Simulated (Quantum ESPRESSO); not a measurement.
System: KCaCl3, space group Pm-3m.

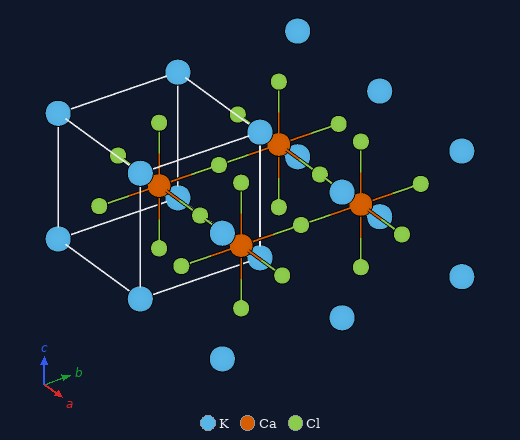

The structure (potassium blue, calcium orange, chlorine green). 2×2×1 cells are drawn. Some periodic images of atoms are drawn too.

```
K Ca Cl
1.0
     5.20204    0.00000    0.00000
     0.00000    5.20204    0.00000
     0.00000    0.00000    5.20204
K Ca Cl
1 1 3
Direct
  0.00000 0.00000 0.00000
  0.50000 0.50000 0.50000
  0.00000 0.50000 0.50000
  0.50000 0.00000 0.50000
  0.50000 0.50000 0.00000
```

Level of theory: DFT LDA, scalar-relativistic, plane waves, PseudoDojo norm-conserving pseudopotentials, in Quantum ESPRESSO 7.5. Run with cutoff 79 Ry, 4×4×4 k-mesh, fixed occupations, response threshold 1.00e-18, field response on, q point (0, 0, 0).

**Question.** Give the Born charge (rows field, columns displacement), before the sum rule at this level of theory.

Neutrality makes the Born charges add up to zero, which they do to 0.01 e. The most electronegative element, Cl, alone carries negative charge. Symmetry leaves 3 kinds of site among the 5 atoms, and equivalent atoms share their principal values. Mean Born charge (rows field, columns displacement), before the sum rule: K1 1.28, Ca2 2.40, Cl3 -1.23 e.

Born charge (rows field, columns displacement), before the sum rule (e), principal values of the symmetric part by kind of site:

```tsv
atom	atoms with these values	low	middle	high	mean
K1	1	1.28	1.28	1.28	1.28
Ca2	1	2.40	2.40	2.40	2.40
Cl3	3	-1.96	-0.87	-0.87	-1.23
```

In full for K1:

```
1.28 0.00 0.00
0.00 1.28 0.00
0.00 0.00 1.28
```

Wall times in the study that this comes from, which may hold more runs than are used here (LDA, KCaCl3, 5 atoms, k-mesh 4×4×4, cutoff 79 Ry), all on 4 MPI ranks of Intel Xeon at 2.70GHz, shared host:

| program | run | wall time |
| --- | --- | --- |
| Quantum ESPRESSO's pw.x | SCF | 19 s |
| Quantum ESPRESSO's ph.x | phonons by linear response | 15 min |

Each time is that of one step. Some steps read the files of earlier runs, which need not all be listed here.

[Host names and launcher messages were left out of these logs when they were recorded.]

[Logs are printed without paths, hosts, clocks, repeated set-up lines and the standing remarks that a program may print on its own settings, such as how far it seeks lower states.]

[Hosts, paths, dates, database ids (printed as entryN), source tags and the programs' standing remarks are cut or masked in the printed files.]
